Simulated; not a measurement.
# Trilayer Bi₂Pd: bands and energy distribution curves

Three sheets of Bi₂Pd, cut from the crystal (space group I4/mmm), with relaxed atoms (a = 3.278 Å in the plane). On the left, the states along lines of the zone; on the right, cuts at fixed wave vector, each scaled to its own maximum. Taken from a PBEsol calculation by the program (a plane-wave cutoff of 420 eV and 12 × 12 × 1 k-points). Zero is the Fermi level.

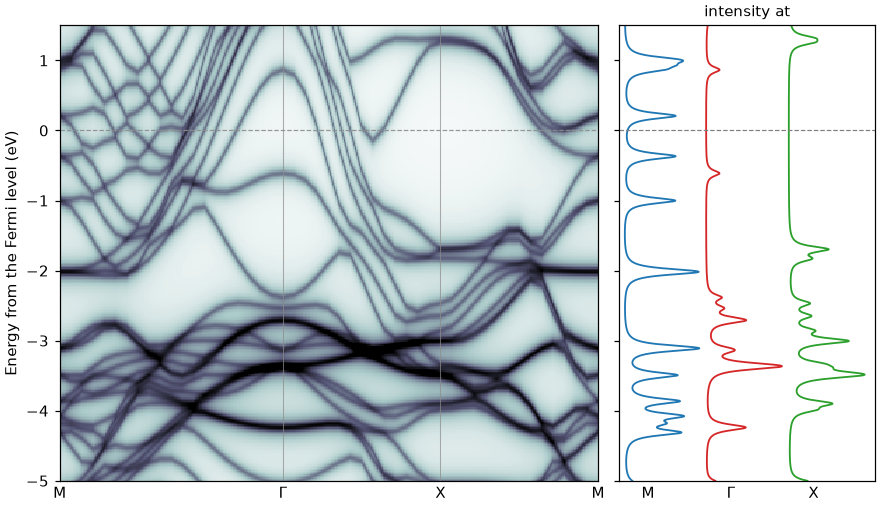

Bands cross the Fermi level on this path, so the sheet is a metal in this calculation. The curve at X has its uppermost filled peaks at −1.70 and −1.82 eV.

For this picture levels are drawn 100 meV wide (full width at half height), and joined by number between the computed points, so a crossing can look like a narrow gap; dark means much weight. Intensities here are pure spectral weight; light polarisation and matrix elements would change them. Photoemission itself sees only the part below zero. Spin–orbit coupling is left out. It splits the 6p states of Bi by over 1 eV, so the real states there look different.

Measured cost: 44 s on 4 threads of Arm Neoverse V2, shared host (SCF, states at listed k-points and DOS, PBEsol, Bi2Pd, 9 atoms, k-mesh 12×12×1, cutoff 420 eV).
